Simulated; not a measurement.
**The substitutional impurity K_B in BP (F-43m) at charge −2**

Wanted: the geometry of K_B at charge −2 in BP (F-43m), and the states that it brings. We take a cell of 54 host atoms with 1 B taken out and 1 K put in.

Method: plane-wave PAW DFT, r2SCAN; relaxation and single points of a defect supercell at fixed charge in a uniform background.

### Step 1. The starting structure

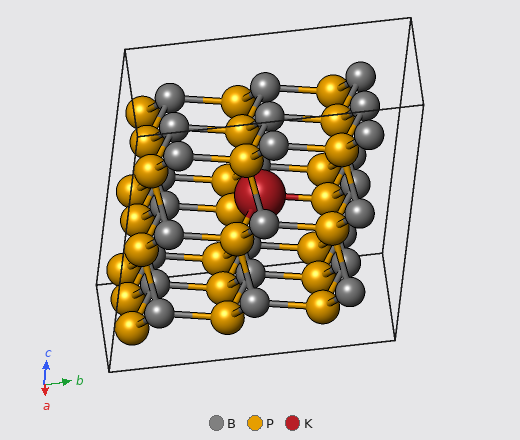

The starting structure, seen slightly off an axis (boron grey, phosphorus orange, potassium red).

The cell holds 54 atoms: 26 B, 27 P and 1 K. Its edges and angles: a = 9.623 Å, b = 9.623 Å, c = 9.623 Å, α = 60.0°, β = 60.0°, γ = 60.0°. It derives from BP (space group F-43m). Nearest the centre at fractional (0.667, 0.333, 0.667): K47 at 0.00 Å, P22 at 1.96 Å, P40 at 1.96 Å, P24 at 1.96 Å, P28 at 1.96 Å, B41 at 3.21 Å, B35 at 3.21 Å, B29 at 3.21 Å. The cell carries charge −2.

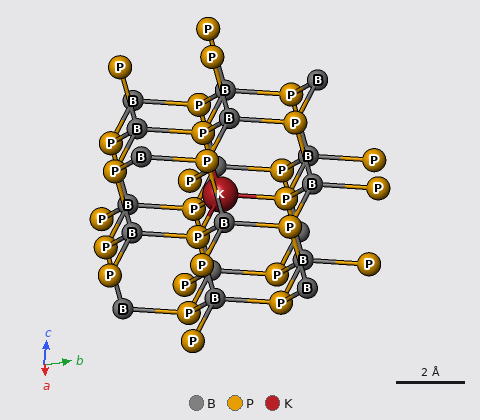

The atoms within 5 Å of the centre.

As a file:

```xyz
54
Lattice="0.0000 6.8046 6.8046 6.8046 0.0000 6.8046 6.8046 6.8046 0.0000" Properties=species:S:1:pos:R:3 pbc="T T T"
B     0.0000    0.0000    0.0000
P     3.4023    3.4023    3.4023
B     2.2682    2.2682    0.0000
P     5.6705    5.6705    3.4023
B     4.5364    4.5364    0.0000
P     7.9386    7.9386    3.4023
B     2.2682    0.0000    2.2682
P     5.6705    3.4023    5.6705
B     4.5364    2.2682    2.2682
P     7.9386    5.6705    5.6705
B     6.8046    4.5364    2.2682
P    10.2068    7.9386    5.6705
B     4.5364    0.0000    4.5364
P     7.9386    3.4023    7.9386
B     6.8046    2.2682    4.5364
P    10.2068    5.6705    7.9386
B     9.0727    4.5364    4.5364
P    12.4750    7.9386    7.9386
B     0.0000    2.2682    2.2682
P     3.4023    5.6705    5.6705
B     2.2682    4.5364    2.2682
P     5.6705    7.9386    5.6705
B     4.5364    6.8046    2.2682
P     7.9386   10.2068    5.6705
B     2.2682    2.2682    4.5364
P     5.6705    5.6705    7.9386
B     4.5364    4.5364    4.5364
P     7.9386    7.9386    7.9386
B     6.8046    6.8046    4.5364
P    10.2068   10.2068    7.9386
B     4.5364    2.2682    6.8046
P     7.9386    5.6705   10.2068
B     6.8046    4.5364    6.8046
P    10.2068    7.9386   10.2068
B     9.0727    6.8046    6.8046
P    12.4750   10.2068   10.2068
B     0.0000    4.5364    4.5364
P     3.4023    7.9386    7.9386
B     2.2682    6.8046    4.5364
P     5.6705   10.2068    7.9386
B     4.5364    9.0727    4.5364
P     7.9386   12.4750    7.9386
B     2.2682    4.5364    6.8046
P     5.6705    7.9386   10.2068
B     4.5364    6.8046    6.8046
P     7.9386   10.2068   10.2068
K     6.8046    9.0727    6.8046
P    10.2068   12.4750   10.2068
B     4.5364    4.5364    9.0727
P     7.9386    7.9386   12.4750
B     6.8046    6.8046    9.0727
P    10.2068   10.2068   12.4750
B     9.0727    9.0727    9.0727
P    12.4750   12.4750   12.4750
```

Known beforehand: the electronic dielectric constant, 9.31, and the static one, 9.42, computed on the host (DFPT, PBEsol, on the r2SCAN cell), and a cell off the functional's own equilibrium shifts the ionic part.

The cell's shortest repeat is 9.6 Å.

### Step 2. Relaxation, r2SCAN

Each atom starts 0.05 Å or so off its site in a random direction: a symmetric start keeps its symmetry, and would miss off-centre moves and Jahn–Teller distortions. Forces are taken on a 2×2×2 shifted mesh. The cell holds 2 electrons more than the neutral one, with a uniform background that keeps it neutral on the whole.

Contents of qm2.relax/input.yaml:

```yaml
crystal:
  lattice:
    - [0.0, 2.26818541, 2.26818541]
    - [2.26818541, 0.0, 2.26818541]
    - [2.26818541, 2.26818541, 0.0]
  atoms:
    - { symbol: B, position: [0.0, 0.0, 0.0] }
    - { symbol: P, position: [0.75, 0.75, 0.75] }
  supercell: [3, 3, 3]
  defects: [{ substitution: { at: 46, symbol: K } }]
total_charge: -2
basis:
  ecutwfc: 500
  xc_grid: 2
hamiltonian:
  xc: r2scan
  pseudopotentials: { kind: paw, paw: { folder: soft_1 } }
kpoints:
  mp_grid: { grid: [2, 2, 2], shift: [0.5, 0.5, 0.5] }
scf:
  occupations: { method: fixed }
  max_iter: 80
output:
  forces: true
  charged_corrections: { epsilon: 9.31, static_epsilon: 9.42 }
relax:
  f_tol: 0.02
  max_steps: 80
  random_displacement: { amplitude: 0.05, seed: 7983 }
checkpoint:
  write: "../qm2.relax.run"
  compress: false
  write_wavefunctions: true
  write_every: 100000
```

Command:

```
> dft run input.yaml --threads 4 --pin off --max-ram 7536MiB --backend cpu --events-out ev --progress --plain --runs-dir out
```

Numbers of over 12 decimals in the logs are rounded to 6 here.

Output:

```text
[... repeated set-up lines and file paths are left out, and long positions are rounded to six places ...]
Engine: dft, aarch64-unknown-linux-gnu
Pseudopotentials: kind: paw
Pseudopotential: B, paw, valence charge 3, recommended cutoff 500 eV (meta_gga), soft_1/B.paw
Pseudopotential: P, paw, valence charge 5, recommended cutoff 500 eV (meta_gga), soft_1/P.paw
Pseudopotential: K, paw, valence charge 9, recommended cutoff 500 eV (meta_gga), soft_1/K.paw
Functional definition: r2SCAN
  parameter k0 = 0.174
  parameter k1 = 0.065
  parameter a1 = 4.9479
  exchange = r2scan_x(k0 = k0, k1 = k1, a1 = a1)
  correlation = r2scan_c
Crystal: 54 atoms, lattice volume = 630.129 Å³
Basis set: ecut = 500 eV, 16049 PW (Γ), exchange–correlation on 144×144×144 points (8 copies of the dense FFT grid, shifted against one another)
Bands: 166, of which v1, the nominal top of the filled ones, is band 112 counted from 1 (111 counted from 0)
Symmetry: 1 space group operations
k-points: 4 of 8 (time reversal used)
Non-local potential: B, projectors of the file, l = 0: 2, l = 1: 2, l = 2: 1
Non-local potential: P, projectors of the file, l = 0: 2, l = 1: 2, l = 2: 1
Non-local potential: K, projectors of the file, l = 0: 3, l = 1: 2, l = 2: 2
PAW form: soft (Blöchl's): semilocal exchange-correlation on the pseudo side does not see the compensation charge
PAW frozen core: B, regenerated for the run's functional (the file was generated under x = pbe(κ = 0.804, μ = 0.219515), c = pbe(β = 0.066725))
PAW frozen core: P, regenerated for the run's functional (the file was generated under x = pbe(κ = 0.804, μ = 0.219515), c = pbe(β = 0.066725))
PAW frozen core: K, regenerated for the run's functional (the file was generated under x = pbe(κ = 0.804, μ = 0.219515), c = pbe(β = 0.066725))
PAW one-centre angular grid: B, 302 points (default); XC on 223 of its mesh's 2233 points in the sphere
PAW one-centre angular grid: P, 302 points (default); XC on 160 Gauss nodes
PAW one-centre angular grid: K, 302 points (default); XC on 160 Gauss nodes
Initial density: superposition of atomic densities (chi_scale 0.1, normalization cell, long waves kept (reshape's long-wave potential 0.09 eV rms))
Initial wavefunctions: pseudopotential atomic-orbital guess
Functional: x = r2scan, c = r2scan; τ floored in thin density (d = 2e-4 eV/Å³)
SCF iter   1: F=—  HF=-26108.720723 eV  |F-HF|=—  |Δ(HF+E_count)|=         —  Δρ=8.73e-2  dr2=7.51e1  dr2_τ=6.20e0  ethr=3.10e-3  ⟨swp⟩=6.8  Hψ=2526  notcnv=0  defer=208
preconditioner: auto → Resta (q_TF=auto, 2.296 Å⁻¹)  ε∞=4.5  [insulator: Δε(μ)=0.820 eV  Ē_g=11.818 eV  n_scr=136 (ndim 8)  ℏωp=22.0 eV  f_vac=0.000  ε∞_Penn≈4.5]
SCF iter   2: F=—  HF=-26095.071975 eV  |F-HF|=—  |Δ(HF+E_count)|=    1.36e1  Δρ=4.22e-2  dr2=1.16e1  dr2_τ=4.58e-1  ethr=3.10e-3  ⟨swp⟩=5.0  Hψ=1271  notcnv=0  defer=205
SCF iter   3: F=—  HF=-26094.085465 eV  |F-HF|=—  |Δ(HF+E_count)|=   9.87e-1  Δρ=1.21e-2  dr2=9.48e-1  dr2_τ=6.79e-2  ethr=3.10e-3  ⟨swp⟩=3.5  Hψ=1156  notcnv=0  defer=197
SCF iter   4: F=—  HF=-26094.094516 eV  |F-HF|=—  |Δ(HF+E_count)|=   9.05e-3  Δρ=2.49e-3  dr2=5.82e-2  dr2_τ=7.50e-3  ethr=4.23e-4  ⟨swp⟩=4.2  Hψ=958  notcnv=0  defer=208
SCF iter   5: F=—  HF=-26094.101353 eV  |F-HF|=—  |Δ(HF+E_count)|=   6.84e-3  Δρ=8.01e-4  dr2=8.05e-3  dr2_τ=2.96e-4  ethr=2.60e-5  ⟨swp⟩=4.5  Hψ=965  notcnv=0  defer=208
SCF iter   6: F=—  HF=-26094.101440 eV  |F-HF|=—  |Δ(HF+E_count)|=   8.66e-5  Δρ=2.55e-4  dr2=6.71e-4  dr2_τ=3.49e-5  ethr=3.60e-6  ⟨swp⟩=3.5  Hψ=1016  notcnv=0  defer=208
SCF iter   7: F=—  HF=-26094.101480 eV  |F-HF|=—  |Δ(HF+E_count)|=   4.06e-5  Δρ=7.76e-5  dr2=6.69e-5  dr2_τ=1.49e-6  ethr=2.99e-7  ⟨swp⟩=2.0  Hψ=718  notcnv=0  defer=208
SCF iter   8: F=-26094.101481 eV  HF=-26094.101482 eV  |F-HF|=1.37e-6  |Δ(HF+E_count)|=   2.34e-6  Δρ=1.54e-5  dr2=2.29e-6  dr2_τ=6.32e-8  ethr=4.46e-9  ⟨swp⟩=6.0  Hψ=2217  notcnv=0
SCF 1 converged in 8 iterations: F = -26094.101481 eV  dr2 = 2.29e-6
  greatest PAW one-centre occupation: 0.991 electrons in one spin orbital (limit 2), on the K atom at site 46 (counted from 0), in its partial waves of l = 0
relax step   1: F+E_penalty+E_count = -26094.10148107 eV  Δ(F+E_penalty+E_count) = +0.000e0 eV  max|allowed force component| = 7.072e0 eV/Å  Δτ_max = 0.0000 Å  (8 SCF iters, dr2 threshold 1.00e-5 eV, accepted)
[... the SCF cycles and remarks between the steps are left out from here to the last step ...]
relax step   2: F+E_penalty+E_count = -26101.13955143 eV  Δ(F+E_penalty+E_count) = -7.038e0 eV  max|allowed force component| = 4.108e0 eV/Å  Δτ_max = 0.1949 Å  (6 SCF iters, dr2 threshold 1.00e-4 eV, accepted)
relax step   3: F+E_penalty+E_count = -26104.64883551 eV  Δ(F+E_penalty+E_count) = -3.509e0 eV  max|allowed force component| = 1.802e0 eV/Å  Δτ_max = 0.1985 Å  (6 SCF iters, dr2 threshold 1.00e-4 eV, accepted)
relax step   4: F+E_penalty+E_count = -26105.83605853 eV  Δ(F+E_penalty+E_count) = -1.187e0 eV  max|allowed force component| = 8.727e-1 eV/Å  Δτ_max = 0.1953 Å  (6 SCF iters, dr2 threshold 1.00e-4 eV, accepted)
relax step   5: F+E_penalty+E_count = -26106.09770436 eV  Δ(F+E_penalty+E_count) = -2.616e-1 eV  max|allowed force component| = 2.581e-1 eV/Å  Δτ_max = 0.1760 Å  (5 SCF iters, dr2 threshold 1.00e-4 eV, accepted)
relax step   6: F+E_penalty+E_count = -26106.19352123 eV  Δ(F+E_penalty+E_count) = -9.582e-2 eV  max|allowed force component| = 4.948e-1 eV/Å  Δτ_max = 0.1566 Å  (6 SCF iters, dr2 threshold 5.83e-6 eV, accepted)
relax step   7: F+E_penalty+E_count = -26106.42772253 eV  Δ(F+E_penalty+E_count) = -2.342e-1 eV  max|allowed force component| = 5.170e-1 eV/Å  Δτ_max = 0.1959 Å  (5 SCF iters, dr2 threshold 2.14e-5 eV, accepted)
relax step   8: F+E_penalty+E_count = -26106.67855084 eV  Δ(F+E_penalty+E_count) = -2.508e-1 eV  max|allowed force component| = 2.094e-1 eV/Å  Δτ_max = 0.1921 Å  (5 SCF iters, dr2 threshold 1.00e-4 eV, accepted)
relax step   9: F+E_penalty+E_count = -26106.71247004 eV  Δ(F+E_penalty+E_count) = -3.392e-2 eV  max|allowed force component| = 5.098e-2 eV/Å  Δτ_max = 0.0708 Å  (5 SCF iters, dr2 threshold 7.19e-6 eV, accepted)
relax step  10: F+E_penalty+E_count = -26106.71303917 eV  Δ(F+E_penalty+E_count) = -5.691e-4 eV  max|allowed force component| = 3.143e-2 eV/Å  Δτ_max = 0.0116 Å  (5 SCF iters, accepted)
SCF iter   1: F=—  HF=-26106.712276 eV  |F-HF|=—  |Δ(HF+E_count)|=         —  Δρ=2.75e-4  dr2=5.34e-4  dr2_τ=4.14e-3  ethr=2.16e-6  ⟨swp⟩=5.0  Hψ=1364  notcnv=0  defer=208
SCF iter   2: F=—  HF=-26106.713469 eV  |F-HF|=—  |Δ(HF+E_count)|=   1.19e-3  Δρ=1.58e-4  dr2=1.29e-4  dr2_τ=3.59e-6  ethr=2.38e-7  ⟨swp⟩=2.0  Hψ=1145  notcnv=0  defer=208
SCF iter   3: F=—  HF=-26106.713449 eV  |F-HF|=—  |Δ(HF+E_count)|=   1.97e-5  Δρ=3.16e-5  dr2=3.77e-6  dr2_τ=5.85e-7  ethr=5.75e-8  ⟨swp⟩=2.0  Hψ=923  notcnv=0  defer=208
SCF iter   4: F=—  HF=-26106.713235 eV  |F-HF|=—  |Δ(HF+E_count)|=   2.14e-4  Δρ=8.57e-6  dr2=4.19e-7  dr2_τ=4.38e-8  ethr=1.68e-9  ⟨swp⟩=3.0  Hψ=929  notcnv=0  defer=207
SCF iter   5: F=-26106.713235 eV  HF=-26106.713235 eV  |F-HF|=5.99e-9  |Δ(HF+E_count)|=   1.71e-7  Δρ=1.70e-6  dr2=1.50e-8  dr2_τ=1.18e-9  ethr=4.46e-11  ⟨swp⟩=5.8  Hψ=2045  notcnv=0
SCF 11 converged in 5 iterations: F = -26106.713235 eV  dr2 = 1.50e-8
relax step  11: F+E_penalty+E_count = -26106.71323521 eV  Δ(F+E_penalty+E_count) = -1.960e-4 eV  max|allowed force component| = 1.211e-2 eV/Å  Δτ_max = 0.0097 Å  (5 SCF iters, accepted)
NSCF: frozen V_eff on 4 k-points
the band table was solved once a step of the walk had ended and its energy, with any forces and stress, was formed, with the checks that follow a solve (4014 applications of the Hamiltonian). They found nothing against the state; [...]
iter 1 solved again at ethr=6.72e-12 eV; its pass at ethr=3.10e-3 eV (dr2=1.50e-8 eV) is discarded
SCF iter   1: F=—  HF=-26106.713235 eV  |F-HF|=—  |Δ(HF+E_count)|=         —  Δρ=1.70e-6  dr2=1.50e-8  dr2_τ=1.18e-9  ethr=6.72e-12  ⟨swp⟩=1.0  Hψ=1844  notcnv=0
SCF iter   2: F=-26106.713235 eV  HF=-26106.713235 eV  |F-HF|=3.46e-9  |Δ(HF+E_count)|=   5.50e-9  Δρ=1.04e-6  dr2=4.91e-9  dr2_τ=3.22e-10  ethr=6.71e-12  ⟨swp⟩=3.5  Hψ=1332  notcnv=0
SCF 12 converged in 2 iterations: F = -26106.713235 eV  dr2 = 4.91e-9
NSCF: frozen V_eff on 4 k-points
the band table was solved once a step of the walk had ended and its energy, with any forces and stress, was formed, with the checks that follow a solve (2464 applications of the Hamiltonian). They found nothing against the state; [...]
SCF converged after 2 iterations
Free energy (F): -26106.713235 eV
Harris-Foulkes:  -26106.713235 eV  (|F-HF|=3.46e-9)
Internal energy: -26106.713235 eV  (E = F + TS)
E sigma→0 (E₀):  -26106.713235 eV
Fermi energy:    10.374757 eV
--- Per-component energies (eV) ---
  E_band       = 510.834252
  E_kinetic    = 3537.079818
  E_local      = -2097.468092  (includes V_loc(G=0)·N_el)
  E_nonlocal   = 1065.142641
  E_hartree    = 649.904947
  E_xc         = -2876.219914
  E_vxc        = -3135.720859  (∫ρ·V_xc dr)
  E_paw        = -18144.035027  (= ΣΔE_a)
  E_vpaw       = -302.875453  (= ΣTr[D̂ρ^β])
  E_aug_tail   = 0.000005  (compensation charges beyond the density's cutoff)
  E_vtau       = 144.866327  (kinetic-family band-sum trace: ∫τ·v_τ [+ j·A + Jᵃ·Aᵃ] dr)
  E_ewald      = -8237.989190
  E_core_change = -3.128424  (= ΣΔE_core)
  E_smearing   = -0.000000  (= −TS)
  E_closure    = -0.000000  (closes the sum)
  E_deformation_potential = -33.325602  (in the stress; not in F)
  Σ components = -26106.713235   (vs F -26106.713235, Δ=0.00e0)
--- Forces (eV/Å), atoms counted from 1 ---
  atom   1  B     -0.00210341     0.00358358     0.00610747
  atom   2  P      0.00210923    -0.00908877     0.00063960
  [... 19 atoms left out ...]
  atom  22  P      0.00487991     0.00034871    -0.00191369
  [... 1 atom left out ...]
  atom  24  P      0.00024156     0.00529481    -0.00097932
  atom  25  B     -0.00280929     0.00415109     0.00585576
  [... 2 atoms left out ...]
  atom  28  P      0.00044801    -0.00470162    -0.00003433
  atom  29  B     -0.00579381     0.00108281     0.00999245
  [... 5 atoms left out ...]
  atom  35  B     -0.00068929    -0.00265285    -0.00110063
  [... 4 atoms left out ...]
  atom  40  P     -0.00390377     0.00006435    -0.00613850
  atom  41  B      0.00357562    -0.00853925     0.01213294
  [... 3 atoms left out ...]
  atom  45  B     -0.00588689     0.00063935     0.00788268
  [... 1 atom left out ...]
  atom  47  K     -0.00847446    -0.00474001    -0.00451085
  [... 7 atoms left out ...]
  max |Σ_I F_I| component: 6.32e-3 eV/Å
--- Charged-cell corrections in eV (Makov–Payne, q = -2.000 e, ε = 9.420) ---
  F (periodic)     = -26106.713235  (uncorrected; the corrections below are reported, never added to it)
  E_corr1          = +1.029977  (monopole, q²α_M/2εL)
  F Makov-Payne    = -26105.683259  (F + E_corr1; no measured alignment; for a localised charge, not one spread in a band: unchecked)
  no potential alignment in this run, which stands beside a crystal: run the host's input off dft write-host-input, and read the two finished runs by dft place-levels (neither reads a slab, a wire or a sheet, whose cell leaves a vacuum)
--- Band table (eV) ---
  k-point 0: bands = ["-20.9243", "-6.9260", "-6.0584", "-5.4886", [... 158 left out ...] "16.1673", "16.4124", "16.4316", "16.7194"]
  k-point 1: bands = ["-20.9243", "-6.6365", "-6.2844", "-5.9863", [... 158 left out ...] "15.8364", "15.9154", "15.9375", "15.9733"]
  [... further k-points left out ...]
--- Relaxed structure (11 steps of the walk, 11 accepted, 0 SCFs on fresh bases) ---
  F+E_penalty+E_count = -26106.71323521 eV   max|allowed force component| = 1.211e-2 eV/Å
  atoms:
    - { symbol: B, position: [0.002866, -0.002890, 0.002543] }
    - { symbol: P, position: [0.250044, 0.249833, 0.249783] }
    [... 19 atoms left out ...]
    - { symbol: P, position: [0.549990, 0.203417, 0.549749] }
    [... 1 atom left out ...]
    - { symbol: P, position: [0.583692, 0.241793, 0.932600] }
    - { symbol: B, position: [0.337955, 0.328657, 0.004393] }
    [... 2 atoms left out ...]
    - { symbol: P, position: [0.550500, 0.695484, 0.550307] }
    - { symbol: B, position: [0.327521, 0.330850, 0.669233] }
    [... 5 atoms left out ...]
    - { symbol: B, position: [0.327814, 0.671613, 0.669539] }
    [... 4 atoms left out ...]
    - { symbol: P, position: [0.932743, 0.241870, 0.583523] }
    - { symbol: B, position: [0.673680, -0.009679, 0.673419] }
    [... 3 atoms left out ...]
    - { symbol: B, position: [0.669448, 0.330829, 0.327419] }
    [... 1 atom left out ...]
    - { symbol: K, position: [0.609113, 0.390245, 0.609148] }
    [... 7 atoms left out ...]
```

The job ended after 4.4 min (4 threads of Arm Neoverse V1, shared host; peak memory 3.1 GiB).

Relaxation path:

| step | energy less that of the first step (eV) | largest force component (eV/Å) |
| --- | --- | --- |
| 1 | 0.0000 | 7.0719 |
| 2 | -7.0381 | 4.1076 |
| 3 | -10.5474 | 1.8018 |
| 4 | -11.7346 | 0.8727 |
| 5 | -11.9962 | 0.2581 |
| 6 | -12.0920 | 0.4948 |
| 7 | -12.3262 | 0.5170 |
| 8 | -12.5771 | 0.2094 |
| 9 | -12.6110 | 0.0510 |
| 10 | -12.6116 | 0.0314 |
| 11 | -12.6118 | 0.0121 |

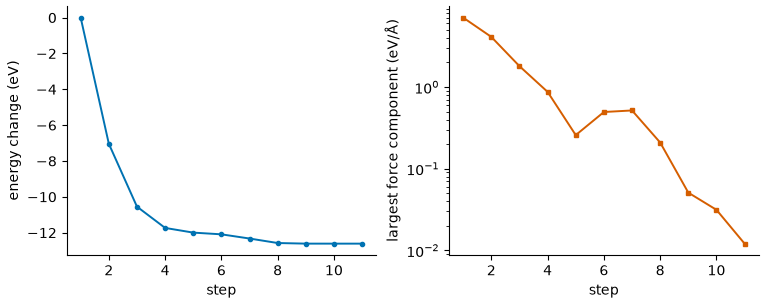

Energy and largest force along the relaxation.

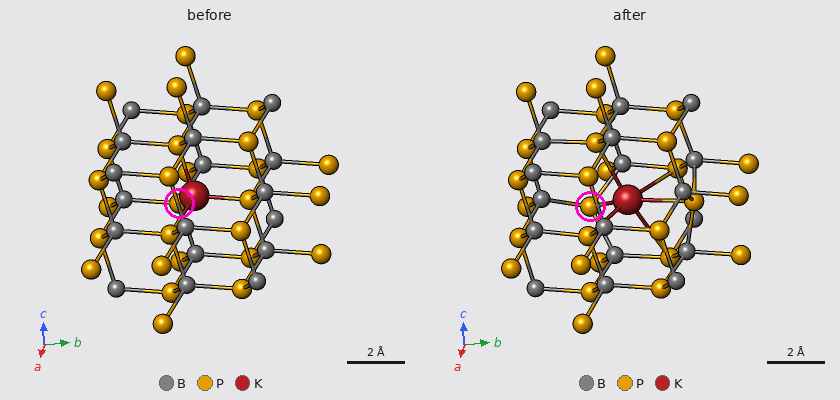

Before and after: the atoms that start within 5 Å of the centre. P22, which moves most, is ringed if it is among them.

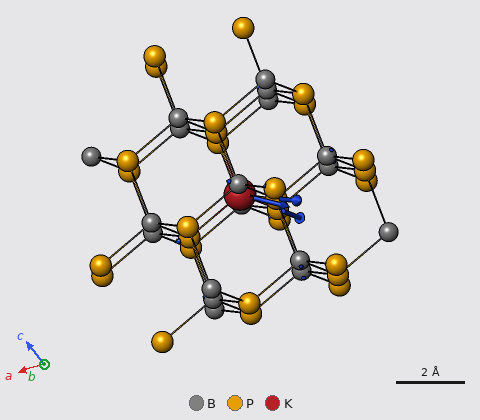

Displacements in the relaxation from the typed sites near the centre, exaggerated, the mean shift taken out; the longest in the cell stands for 0.89 Å.

The atoms that moved most (Å, from the sites as typed, ahead of the random displacement, the mean shift of all atoms taken out):

| atom | dx | dy | dz | length |
| --- | --- | --- | --- | --- |
| P22 | -0.543 | -0.458 | -0.543 | 0.894 |
| P28 | 0.541 | -0.450 | 0.540 | 0.887 |
| K47 | -0.002 | -0.785 | -0.004 | 0.785 |
| P24 | 0.055 | 0.109 | -0.053 | 0.133 |
| P40 | -0.052 | 0.108 | 0.055 | 0.132 |
| B53 | 0.019 | 0.099 | 0.019 | 0.102 |
| B41 | -0.018 | 0.091 | -0.018 | 0.095 |
| B29 | 0.003 | -0.024 | -0.056 | 0.061 |

The largest force component ends at 0.0121 eV/Å, within the tolerance of 0.02 eV/Å. The energy fell by 12.61 eV, counted from the randomly displaced start.

Neighbours of K47 at the end:

| atom | distance (Å) |
| --- | --- |
| P22 | 2.502 |
| P28 | 2.503 |
| P24 | 2.633 |
| P40 | 2.634 |
| B29 | 2.767 |
| B45 | 2.767 |
| B35 | 2.769 |
| B51 | 2.770 |

[end of part 1 of 2]

[Logs are printed without paths, hosts, clocks, repeated set-up lines and the standing remarks that a program may print on its own settings, such as how far it seeks lower states.]

[Hosts, paths, dates, database ids (printed as entryN), source tags and the programs' standing remarks are cut or masked in the printed files.]

[A defect's name tells the site on which it was built; relaxed atoms can leave that site.]

[For some hosts the program warned that the k-mesh of the response run may be too coarse for force constants and the static dielectric constant; such warnings are not shown here.]
